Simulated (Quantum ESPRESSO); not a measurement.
# BeTe: electron bands

BeTe (space group F4̄3m, No. 216), a = 5.663 Å. These bands were taken from a PBE calculation by Quantum ESPRESSO (a plane-wave cutoff of 1197 eV). Dots are the computed points. Zero is the top of the valence band.

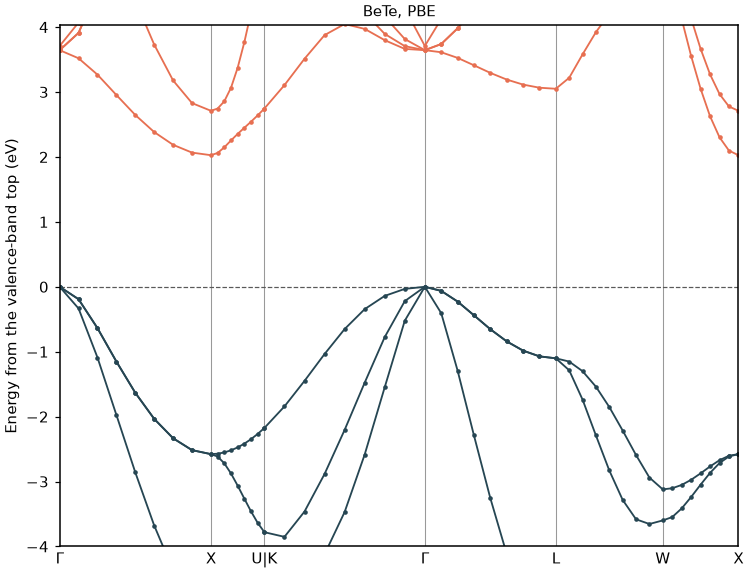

**Where on the path is the highest filled state?** At Γ.

**Where is the bottom of the conduction band?** At X.

**Is the gap on this path direct, and how large is it?** Indirect, 2.03 eV; the smallest vertical gap is 3.64 eV.

Gaps from PBE tend to fall short of measured ones, often by a third or more. No spin–orbit coupling is included, which for Te changes the bands noticeably.

Measured cost of this study's runs, whether or not they are used above (Quantum ESPRESSO's pw.x, PBE, BeTe, 2 atoms, cutoff 88 Ry), all on 4 MPI ranks of Arm Neoverse V2, shared host:

| run | k-mesh | wall time |
| --- | --- | --- |
| SCF | 6×6×6 | 5.4 s |
| bands at fixed density | – | 4.4 s |

Each time is that of one step. Some steps read the files of earlier runs, which need not all be listed here.

[This study's Quantum ESPRESSO runs used version 7.5.]
